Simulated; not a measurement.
## Run report: SiH₆Se, single-point calculation

System: SiH₆Se.
Method: RHF/STO-3G.

The geometry is a complex of two molecules. The geometry comes from this level: PBE0-D4/def2-TZVP.

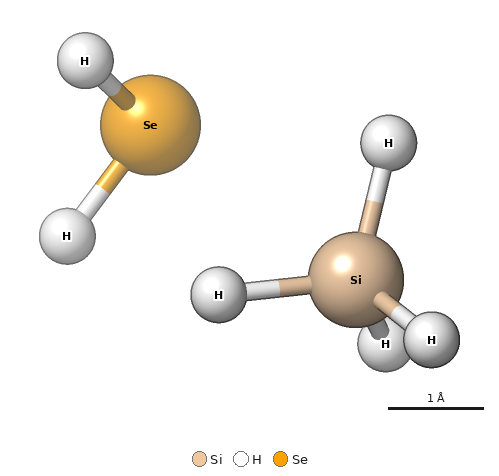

The structure as given in the input (ball-and-stick view, seen at a tilt).

The input:
```yaml
crystal:
  periodic: [false, false, false]
  atoms:
    - {symbol: Si, position_ang: [0.067310, -0.041578, -1.438566]}
    - {symbol: H, position_ang: [-0.910142, 1.050446, -1.208593]}
    - {symbol: H, position_ang: [0.080770, -0.384356, -2.886111]}
    - {symbol: H, position_ang: [-0.328491, -1.245982, -0.665876]}
    - {symbol: H, position_ang: [1.426028, 0.394593, -1.032489]}
    - {symbol: Se, position_ang: [0.022281, 0.743745, 2.348085]}
    - {symbol: H, position_ang: [-1.206073, -0.056578, 2.397368]}
    - {symbol: H, position_ang: [0.848517, -0.460390, 2.486181]}
basis:
  gaussian: {orbitals: STO-3G}
hamiltonian: {xc: hf}
```

Machine: 4 threads of Arm Neoverse V1, 23 GiB of memory available, shared host.

Command:
```bash
dft run in.yaml --threads 4 --pin off --events-out ev --progress --plain --max-ram 9574MiB
```

What the program printed:
```
Functional definition: HF
  name "HF"
  cite "Fock, Z. Phys. 61, 126 (1930) doi:10.1007/BF01340294"
  parent pbe
  exchange = exact_x
  correlation = 0
349 factors; integrals over basis functions are off by at most 3.8e-5 eV
mean field evaluation 1: about -72452.3344 eV, gradient 1.2e1 eV
mean field evaluation 2: about -72452.3367 eV, gradient 1.2e1 eV
mean field evaluation 4: about -72453.0415 eV, gradient 2.8e-1 eV
mean field evaluation 8: about -72453.0415 eV, gradient 8.6e-6 eV
mean field -72453.04153421 eV, -2662.6001659470 hartree, gradient 1.0e-5 eV, S^2 0.000000; 0 other end points of the search recorded, 0 dependent functions left out
reference -72453.04153421 eV, -2662.6001659470 hartree; 27, 27 occupied and 6, 6 virtual orbitals, 349 factors
Total energy: -72453.04153421 eV, -2662.6001659470 hartree
```

Summary:

- outcome: converged
- total energy: −72453.0415 eV
- SCF solution under orbital rotations: stable
- peak memory: 0.44 GiB

Cost: the run behind this (8 atoms in its input) took 0.1 s (wall time) on 4 threads of Arm Neoverse V1. The machine was shared, so the time is rough. The program was a development build.
